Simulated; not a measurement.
# CH₄O with CH₂O: structure and interaction energy

Aim: relax the pair, then compute its interaction energy with counterpoise at many levels, up to CCSD(T).

Program: an electronic-structure code, Gaussian basis. Level of theory: PBE0-D4 structure, single points in def2-TZVPPD. These are calculated values, not measurements.

Levels: PBE-D4, revPBE-D4, BLYP-D4, r2SCAN-D4, B97M-V, PBE0-D4, B3LYP-D4, HSE06-D4, wB97X-V, wB97M-V, B2PLYP, Hartree-Fock, MP2, CCSD, CCSD(T). The reference is CCSD(T) extrapolated to the basis limit.

Correlated methods freeze the cores. B3LYP uses VWN-RPA correlation. B2PLYP carries no dispersion term here.

176 further runs of the same task are left out: 176 set aside as unsound or not needed. Runs told in other sessions of the task aren't counted.

### 1 The starting structure

The pair, from a GFN2-xTB docking trial: 10 atoms, charge 0, spin multiplicity 1.

Atoms are counted from 1 here; the program's logs count them from 0.

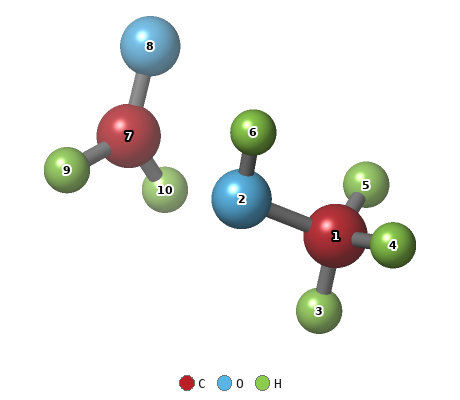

As it starts; carbon red, oxygen blue, hydrogen green; atoms are numbered from 1 in the order of the file.

As a file:

```mol
C2H6O2
  3D, bonds by distance, orders not assigned

 10  8  0  0  0  0  0  0  0  0999 V2000
    0.1267   -0.2638   -1.4024 C   0  0
    0.1377    0.7776   -0.4530 O   0  0
    1.1201   -0.7053   -1.3865 H   0  0
   -0.0780    0.1156   -2.4062 H   0  0
   -0.6139   -1.0292   -1.1510 H   0  0
   -0.7313    1.1962   -0.4425 H   0  0
    0.0093   -0.0149    1.7914 C   0  0
   -1.1743    0.0636    1.9669 O   0  0
    0.7069    0.8061    2.0217 H   0  0
    0.4968   -0.9458    1.4616 H   0  0
  1  2  8  0
  1  3  8  0
  1  4  8  0
  1  5  8  0
  2  6  8  0
  7  8  8  0
  7  9  8  0
  7 10  8  0
M  END
```

Atoms 1 to 6 are fragment A (CH₄O), the rest fragment B (CH₂O).

### 2 A first relaxation in a small basis

The input, pre/in.yaml:

```yaml
crystal:
  periodic: [false, false, false]
  atoms:
    - {symbol: C, position_ang: [0.126700, -0.263800, -1.402400]}
    - {symbol: O, position_ang: [0.137700, 0.777600, -0.453000]}
    - {symbol: H, position_ang: [1.120100, -0.705300, -1.386500]}
    - {symbol: H, position_ang: [-0.078000, 0.115600, -2.406200]}
    - {symbol: H, position_ang: [-0.613900, -1.029200, -1.151000]}
    - {symbol: H, position_ang: [-0.731300, 1.196200, -0.442500]}
    - {symbol: C, position_ang: [0.009300, -0.014900, 1.791400]}
    - {symbol: O, position_ang: [-1.174300, 0.063600, 1.966900]}
    - {symbol: H, position_ang: [0.706900, 0.806100, 2.021700]}
    - {symbol: H, position_ang: [0.496800, -0.945800, 1.461600]}
basis:
  gaussian: {orbitals: def2-SVP}
hamiltonian: {xc: pbe, dispersion: d4}
relax: {f_tol: 0.03, max_steps: 250}
```

Command:

```bash
dft run in.yaml --threads 4 --pin off --events-out ev --progress --plain --max-ram 9574MiB
```

Output (excerpt; [...] marks lines left out):

```text
Functional definition: PBE
  name "PBE"
  cite "Perdew, Burke & Ernzerhof, Phys. Rev. Lett. 77, 3865 (1996) doi:10.1103/PhysRevLett.77.3865"
  parent pbe
[...]
950 factors; their error is unknown
[...]
mean field -6252.51520441 eV, -229.7756956552 hartree, gradient 3.4e-5 eV, S^2 0.000000; 0 other end points of the search recorded, 0 dependent functions left out
[...]
reference -6252.51523274 eV, -229.7756966962 hartree; 17, 17 occupied and 69, 69 virtual orbitals, 950 factors
relax step   1: F+E_penalty+E_count = -6252.63602328 eV  Δ(F+E_penalty+E_count) = +0.000e0 eV  max|allowed force component| = 1.500e0 eV/Å  Δτ_max = 0.0000 Å  (27 SCF iters, accepted)
[...]
Atom 2 at     0.927654    -0.908633    -1.567718 Å, force    -0.006113    -0.003229     0.000122 eV/Å
Atom 3 at    -0.343503     0.084219    -2.355185 Å, force     0.005537     0.004437     0.000076 eV/Å
Atom 4 at    -0.729926    -0.865593    -0.862463 Å, force     0.006787    -0.001222    -0.000335 eV/Å
Atom 5 at    -0.255043     1.419288    -0.437304 Å, force    -0.010874     0.010116     0.006729 eV/Å
Atom 6 at    -0.042320    -0.071281     1.775067 Å, force    -0.018565    -0.004104    -0.004039 eV/Å
Atom 7 at    -1.193010    -0.426569     1.621560 Å, force     0.020569     0.004054     0.002351 eV/Å
Atom 8 at     0.235725     0.952407     2.166363 Å, force    -0.000816     0.000577    -0.000795 eV/Å
Atom 9 at     0.841330    -0.749843     1.594789 Å, force    -0.000406    -0.000516     0.003790 eV/Å
Dipole moment:     0.128023     0.148676    -0.197276 e Å
```

It took 12 s on 4 threads of Intel Xeon Platinum 8488C, shared host.

Step by step: (the energy doesn't fall at every step)

| step | energy from step 1 (eV) | largest force component (eV/Å) |
| --- | --- | --- |
| 1 | 0.0000 | 1.5002 |
| 2 | -0.0281 | 1.5048 |
| 3 | -0.0555 | 2.2370 |
| 4 | -0.0354 | 2.1335 |
| 5 | -0.1032 | 0.3064 |
| 6 | -0.1139 | 0.0861 |
| 7 | -0.1160 | 0.1604 |
| 8 | -0.1172 | 0.4587 |
| 9 | -0.1194 | 0.1125 |
| 10 | -0.1207 | 0.0627 |
| 11 | -0.1222 | 0.3306 |
| 12 | -0.1249 | 0.1181 |
| 13 | -0.1231 | 0.5325 |
| 14 | -0.1270 | 0.0665 |
| 15 | -0.1290 | 0.1975 |
| 16 | -0.1111 | 0.6795 |
| 17 | -0.1306 | 0.0568 |
| 18 | -0.1298 | 0.2280 |
| 19 | -0.1308 | 0.0432 |
| 20 | -0.1318 | 0.0236 |
| 21 | -0.1319 | 0.1548 |
| 22 | -0.1315 | 0.1451 |
| 23 | -0.1323 | 0.0420 |
| 24 | -0.1325 | 0.0206 |

Distances of close pairs at the start and the end, largest changes first:

```
  bond  before (Å)  after (Å)  change (Å)
 C7–H9       1.102      1.131      +0.029
C7–H10       1.101      1.129      +0.027
 C1–H4       1.092      1.114      +0.022
 C1–H5       1.094      1.115      +0.021
 C1–H3       1.087      1.108      +0.021
 C7–O8       1.199      1.214      +0.015
 C1–O2       1.409      1.422      +0.013
 O2–H6       0.965      0.975      +0.010
```

### 3 Relaxation at PBE0-D4

The input, relax/in.yaml:

```yaml
crystal:
  periodic: [false, false, false]
  atoms:
    - {symbol: C, position_ang: [0.053471, -0.256475, -1.371529]}
    - {symbol: O, position_ang: [0.505622, 0.822580, -0.563581]}
    - {symbol: H, position_ang: [0.927654, -0.908633, -1.567718]}
    - {symbol: H, position_ang: [-0.343503, 0.084219, -2.355185]}
    - {symbol: H, position_ang: [-0.729926, -0.865593, -0.862463]}
    - {symbol: H, position_ang: [-0.255043, 1.419288, -0.437304]}
    - {symbol: C, position_ang: [-0.042320, -0.071281, 1.775067]}
    - {symbol: O, position_ang: [-1.193010, -0.426569, 1.621560]}
    - {symbol: H, position_ang: [0.235725, 0.952407, 2.166363]}
    - {symbol: H, position_ang: [0.841330, -0.749843, 1.594789]}
basis:
  gaussian: {orbitals: def2-TZVP}
hamiltonian: {xc: pbe0, dispersion: d4}
relax: {f_tol: 0.005, max_steps: 200}
```

Command:

```bash
dft run in.yaml --threads 4 --pin off --events-out ev --progress --plain --max-ram 9574MiB
```

Output (excerpt; [...] marks lines left out):

```text
Functional definition: PBE0
  name "PBE0"
  cite "Adamo & Barone, J. Chem. Phys. 110, 6158 (1999) doi:10.1063/1.478522"
[... 2 set-up lines as earlier in the session ...]
[...]
926 factors; their error is unknown
[...]
mean field -6260.20185652 eV, -230.0581749099 hartree, gradient 2.9e-5 eV, S^2 0.000000; 0 other end points of the search recorded, 0 dependent functions left out
[...]
Atom 6 at    -0.032442    -0.093392     1.869253 Å, force    -0.004920    -0.002511     0.000360 eV/Å
Atom 7 at    -1.189288    -0.399632     1.805179 Å, force     0.002207     0.001318     0.000407 eV/Å
Atom 8 at     0.294779     0.906835     2.212642 Å, force     0.000481     0.002413     0.000407 eV/Å
Atom 9 at     0.780542    -0.798246     1.611913 Å, force     0.002018    -0.001505    -0.000652 eV/Å
Dipole moment:     0.170831     0.103702    -0.184384 e Å
```

Run time: 40 s. Hardware: 4 threads of Intel Xeon Platinum 8488C, shared host.

Along the way: (the energy doesn't fall at every step)

| step | energy from step 1 (eV) | largest force component (eV/Å) |
| --- | --- | --- |
| 1 | 0.0000 | 1.3270 |
| 2 | -0.0484 | 0.5319 |
| 3 | -0.0335 | 0.8877 |
| 4 | -0.0565 | 0.2646 |
| 5 | -0.0640 | 0.2790 |
| 6 | -0.0646 | 0.1960 |
| 7 | -0.0646 | 0.1947 |
| 8 | -0.0647 | 0.1892 |
| 9 | -0.0650 | 0.1412 |
| 10 | -0.0652 | 0.0448 |
| 11 | -0.0654 | 0.0328 |
| 12 | -0.0656 | 0.0176 |
| 13 | -0.0657 | 0.0138 |
| 14 | -0.0656 | 0.0746 |
| 15 | -0.0657 | 0.0138 |
| 16 | -0.0658 | 0.0651 |
| 17 | -0.0658 | 0.0283 |
| 18 | -0.0658 | 0.0281 |
| 19 | -0.0658 | 0.0255 |
| 20 | -0.0658 | 0.0085 |
| 21 | -0.0658 | 0.0159 |
| 22 | -0.0658 | 0.0088 |
| 23 | -0.0658 | 0.0110 |
| 24 | -0.0658 | 0.0123 |
| 25 | -0.0658 | 0.0097 |
| 26 | -0.0658 | 0.0061 |
| 27 | -0.0659 | 0.0098 |
| 28 | -0.0659 | 0.0129 |
| 29 | -0.0659 | 0.0119 |
| 30 | -0.0659 | 0.0077 |
| 31 | -0.0659 | 0.0054 |
| 32 | -0.0659 | 0.0049 |

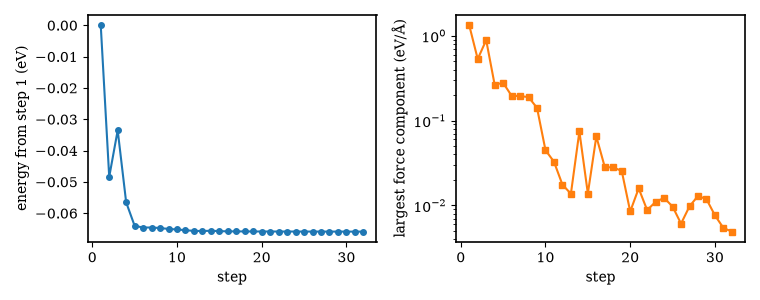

Energy and largest force along the relaxation.

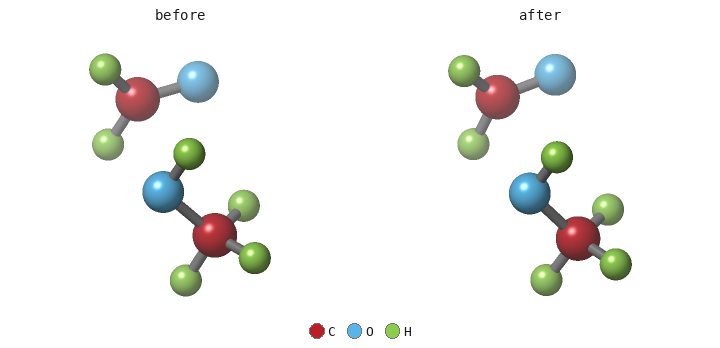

The geometry before (left) and after (right).

Close pairs (by a distance rule), those that changed most:

```
  bond  before (Å)  after (Å)  change (Å)
 C7–H9       1.131      1.107      -0.024
C7–H10       1.129      1.106      -0.022
 C1–H5       1.115      1.096      -0.019
 C1–H4       1.114      1.096      -0.019
 C1–H3       1.108      1.090      -0.018
 C7–O8       1.214      1.198      -0.016
 O2–H6       0.975      0.960      -0.015
 C1–O2       1.422      1.414      -0.008
```

The shortest distance between the fragments is O2–C7, 2.72 Å.

Counterpoise needs three runs a level at this geometry: the pair (ab), and each fragment in the basis of the whole pair, with ghost atoms in place of the other (a, b).

### 4 PBE-D4/def2-TZVPPD

The input, ab/in.yaml:

```yaml
crystal:
  periodic: [false, false, false]
  atoms:
    - {symbol: C, position_ang: [0.063934, -0.249616, -1.422878]}
    - {symbol: O, position_ang: [0.447953, 0.858959, -0.633149]}
    - {symbol: H, position_ang: [0.945885, -0.880483, -1.536686]}
    - {symbol: H, position_ang: [-0.269608, 0.056352, -2.420571]}
    - {symbol: H, position_ang: [-0.727973, -0.837241, -0.944831]}
    - {symbol: H, position_ang: [-0.313781, 1.436564, -0.540872]}
    - {symbol: C, position_ang: [-0.032442, -0.093392, 1.869253]}
    - {symbol: O, position_ang: [-1.189288, -0.399632, 1.805179]}
    - {symbol: H, position_ang: [0.294779, 0.906835, 2.212642]}
    - {symbol: H, position_ang: [0.780542, -0.798246, 1.611913]}
basis:
  gaussian: {orbitals: "def2-TZVPPD.json"}
hamiltonian: {xc: pbe, dispersion: d4}
```

The input, a/in.yaml:

```yaml
crystal:
  periodic: [false, false, false]
  atoms:
    - {symbol: C, position_ang: [0.063934, -0.249616, -1.422878]}
    - {symbol: O, position_ang: [0.447953, 0.858959, -0.633149]}
    - {symbol: H, position_ang: [0.945885, -0.880483, -1.536686]}
    - {symbol: H, position_ang: [-0.269608, 0.056352, -2.420571]}
    - {symbol: H, position_ang: [-0.727973, -0.837241, -0.944831]}
    - {symbol: H, position_ang: [-0.313781, 1.436564, -0.540872]}
basis:
  gaussian:
    orbitals: "def2-TZVPPD.json"
    ghost_atoms:
      - {symbol: C, position_ang: [-0.032442, -0.093392, 1.869253]}
      - {symbol: O, position_ang: [-1.189288, -0.399632, 1.805179]}
      - {symbol: H, position_ang: [0.294779, 0.906835, 2.212642]}
      - {symbol: H, position_ang: [0.780542, -0.798246, 1.611913]}
hamiltonian: {xc: pbe, dispersion: d4}
```

The input, b/in.yaml:

```yaml
crystal:
  periodic: [false, false, false]
  atoms:
    - {symbol: C, position_ang: [-0.032442, -0.093392, 1.869253]}
    - {symbol: O, position_ang: [-1.189288, -0.399632, 1.805179]}
    - {symbol: H, position_ang: [0.294779, 0.906835, 2.212642]}
    - {symbol: H, position_ang: [0.780542, -0.798246, 1.611913]}
basis:
  gaussian:
    orbitals: "def2-TZVPPD.json"
    ghost_atoms:
      - {symbol: C, position_ang: [0.063934, -0.249616, -1.422878]}
      - {symbol: O, position_ang: [0.447953, 0.858959, -0.633149]}
      - {symbol: H, position_ang: [0.945885, -0.880483, -1.536686]}
      - {symbol: H, position_ang: [-0.269608, 0.056352, -2.420571]}
      - {symbol: H, position_ang: [-0.727973, -0.837241, -0.944831]}
      - {symbol: H, position_ang: [-0.313781, 1.436564, -0.540872]}
hamiltonian: {xc: pbe, dispersion: d4}
```

The basis file named in the input lies beside it (Basis Set Exchange, JSON).

The same command starts each run, in its folder.

Command:

```bash
dft run in.yaml --threads 4 --pin off --events-out ev --progress --plain --max-ram 9574MiB
```

ab printed (excerpt; [...] marks lines left out):

```text
[... 4 set-up lines as earlier in the session ...]
[...]
1070 factors; their error is unknown
[...]
mean field -6260.23155114 eV, -230.0592661670 hartree, gradient 2.0e-5 eV, S^2 0.000000; 0 other end points of the search recorded, 0 dependent functions left out
reference -6260.23160543 eV, -230.0592681622 hartree; 17, 17 occupied and 239, 239 virtual orbitals, 1070 factors
Total energy: -6260.34867152 eV, -230.0635702615 hartree
```

Output in a (excerpt; [...] marks lines left out):

```text
[... 4 set-up lines as earlier in the session ...]
[...]
1036 factors; their error is unknown
[...]
mean field -3146.56776660 eV, -115.6342326025 hartree, gradient 5.1e-5 eV, S^2 0.000000; 0 other end points of the search recorded, 0 dependent functions left out
reference -3146.56780924 eV, -115.6342341692 hartree; 9, 9 occupied and 247, 247 virtual orbitals, 1036 factors
Total energy: -3146.60933801 eV, -115.6357603234 hartree
```

Output in b (excerpt; [...] marks lines left out):

```text
[... 4 set-up lines as earlier in the session ...]
[...]
1022 factors; their error is unknown
[...]
mean field -3113.55018073 eV, -114.4208587019 hartree, gradient 5.0e-5 eV, S^2 0.000000; 0 other end points of the search recorded, 0 dependent functions left out
reference -3113.55022230 eV, -114.4208602295 hartree; 8, 8 occupied and 248, 248 virtual orbitals, 1022 factors
Total energy: -3113.57451233 eV, -114.4217528716 hartree
```

Wall times: 1.4 s (ab), 1.1 s (a), 1 s (b) on 4 threads of Intel Xeon Platinum 8488C, shared host.

E(ab) − E(a) − E(b) = -15.90 kJ/mol.

### 5 r2SCAN-D4/def2-TZVPPD

The same edit goes into each in.yaml of step 4 (ab, a, b):

```diff
-hamiltonian: {xc: pbe, dispersion: d4}
+hamiltonian: {xc: r2scan, dispersion: d4}
```

Each run has its own folder and the same command.

Command:

```bash
dft run in.yaml --threads 4 --pin off --events-out ev --progress --plain --max-ram 9574MiB
```

Log of ab (excerpt; [...] marks lines left out):

```text
Functional definition: r2SCAN
  name "r2SCAN"
  cite "Furness, Kaplan, Ning, Perdew & Sun, J. Phys. Chem. Lett. 11, 8208 (2020) doi:10.1021/acs.jpclett.0c02405"
  cite "Furness, Kaplan, Ning, Perdew & Sun, J. Phys. Chem. Lett. 11, 9248 (2020) doi:10.1021/acs.jpclett.0c03077"
  parent r2scan
[...]
1070 factors; their error is unknown
[...]
mean field -6264.07445843 eV, -230.2004904052 hartree, gradient 1.1e-5 eV, S^2 0.000000; 0 other end points of the search recorded, 0 dependent functions left out
reference -6264.07447570 eV, -230.2004910399 hartree; 17, 17 occupied and 239, 239 virtual orbitals, 1070 factors
Total energy: -6264.10613430 eV, -230.2016544718 hartree
```

a printed (excerpt; [...] marks lines left out):

```text
[... 5 set-up lines as earlier in the session ...]
[...]
1036 factors; their error is unknown
[...]
mean field -3148.55817651 eV, -115.7073788172 hartree, gradient 5.5e-5 eV, S^2 0.000000; 0 other end points of the search recorded, 0 dependent functions left out
reference -3148.55818953 eV, -115.7073792960 hartree; 9, 9 occupied and 247, 247 virtual orbitals, 1036 factors
Total energy: -3148.56801892 eV, -115.7077405192 hartree
```

Log of b (excerpt; [...] marks lines left out):

```text
[... 5 set-up lines as earlier in the session ...]
[...]
1022 factors; their error is unknown
[...]
mean field -3115.35257462 eV, -114.4870954555 hartree, gradient 8.7e-6 eV, S^2 0.000000; 0 other end points of the search recorded, 0 dependent functions left out
reference -3115.35258805 eV, -114.4870959490 hartree; 8, 8 occupied and 248, 248 virtual orbitals, 1022 factors
Total energy: -3115.35818688 eV, -114.4873017023 hartree
```

Wall times: 2.1 s (ab), 1.7 s (a), 1.4 s (b) on 4 threads of Intel Xeon Platinum 8488C, shared host.

Interaction energy, ab − a − b: -17.36 kJ/mol.

### 6 PBE0-D4/def2-TZVPPD

Edit ab/in.yaml of step 5 so:

```diff
@@ -15,2 +15,3 @@
   gaussian: {orbitals: "def2-TZVPPD.json"}
-hamiltonian: {xc: r2scan, dispersion: d4}
+hamiltonian: {xc: pbe0, dispersion: d4}
+output: {orbitals: {seedname: orbitals}}
```

Edit a/in.yaml of step 5 so:

```diff
@@ -17,2 +17,2 @@
       - {symbol: H, position_ang: [0.780542, -0.798246, 1.611913]}
-hamiltonian: {xc: r2scan, dispersion: d4}
+hamiltonian: {xc: pbe0, dispersion: d4}
```

Edit b/in.yaml of step 5 so:

```diff
@@ -17,2 +17,2 @@
       - {symbol: H, position_ang: [-0.313781, 1.436564, -0.540872]}
-hamiltonian: {xc: r2scan, dispersion: d4}
+hamiltonian: {xc: pbe0, dispersion: d4}
```

One command serves all of them, each in its own folder.

Command:

```bash
dft run in.yaml --threads 4 --pin off --events-out ev --progress --plain --max-ram 9574MiB
```

Log of ab (excerpt; [...] marks lines left out):

```text
[... 5 set-up lines as earlier in the session ...]
[...]
1070 factors; their error is unknown
[...]
mean field -6260.40487287 eV, -230.0656356233 hartree, gradient 5.6e-5 eV, S^2 0.000000; 0 other end points of the search recorded, 0 dependent functions left out
reference -6260.40491332 eV, -230.0656371096 hartree; 17, 17 occupied and 239, 239 virtual orbitals, 1070 factors
Total energy: -6260.50350222 eV, -230.0692601849 hartree
```

Log of a (excerpt; [...] marks lines left out):

```text
[... 5 set-up lines as earlier in the session ...]
[...]
1036 factors; their error is unknown
[...]
mean field -3146.76684147 eV, -115.6415484690 hartree, gradient 2.4e-5 eV, S^2 0.000000; 0 other end points of the search recorded, 0 dependent functions left out
reference -3146.76687198 eV, -115.6415495902 hartree; 9, 9 occupied and 247, 247 virtual orbitals, 1036 factors
Total energy: -3146.80043562 eV, -115.6427830311 hartree
```

b printed (excerpt; [...] marks lines left out):

```text
[... 5 set-up lines as earlier in the session ...]
[...]
1022 factors; their error is unknown
[...]
mean field -3113.53060430 eV, -114.4201392811 hartree, gradient 2.2e-5 eV, S^2 0.000000; 0 other end points of the search recorded, 0 dependent functions left out
reference -3113.53063465 eV, -114.4201403964 hartree; 8, 8 occupied and 248, 248 virtual orbitals, 1022 factors
Total energy: -3113.55025737 eV, -114.4208615182 hartree
```

They took 1.9 s (ab), 1.3 s (a), 1.2 s (b) on 4 threads of Intel Xeon Platinum 8488C, shared host.

Interaction energy, ab − a − b: -14.74 kJ/mol.

Fields of ab:

The fields below are evaluated on a grid from the run's orbitals.

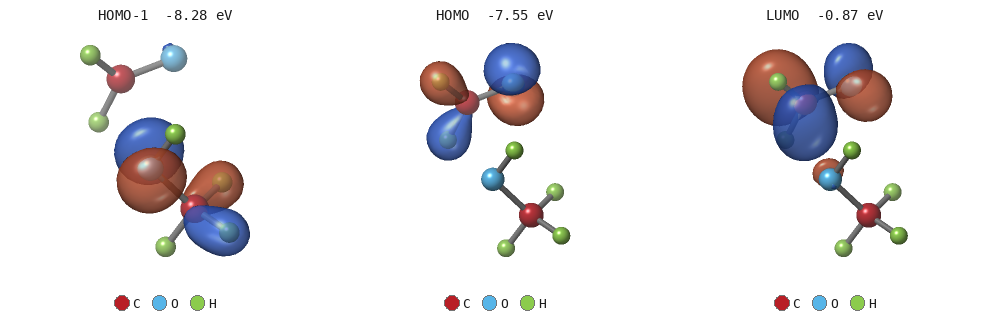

Frontier orbitals at PBE0-D4/def2-TZVPPD; each surface holds 70 % of the orbital's density, blue and red mark the sign.

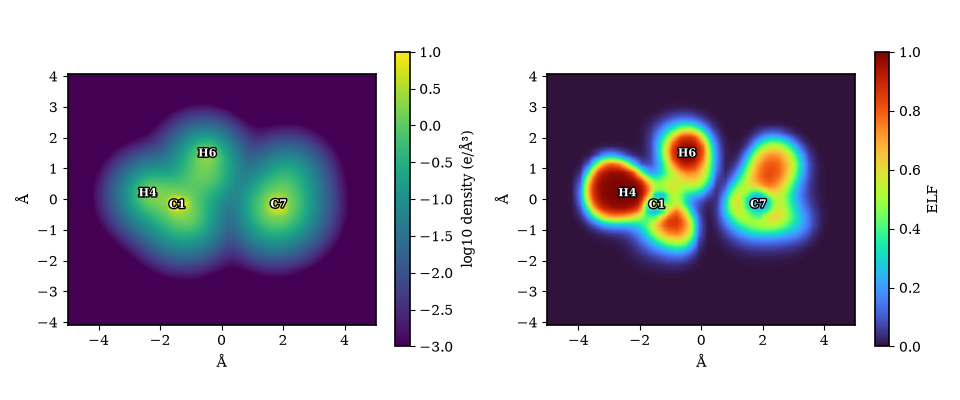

Density (left) and ELF (right) in a plane through or near 4 of the atoms.

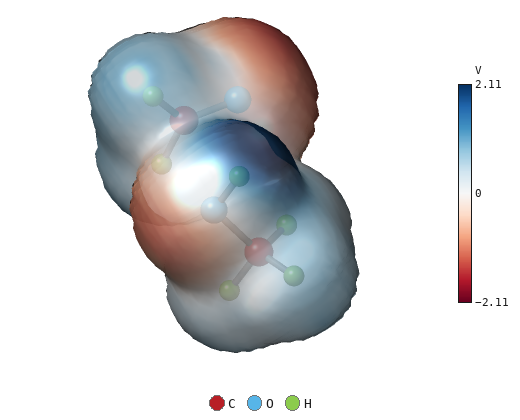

Electrostatic potential on the surface of density 0.002 e/bohr³; red is low, blue high. It runs from -1.43 V near O8 to 2.11 V near H6.

(Part 1 of 4 ends here.)
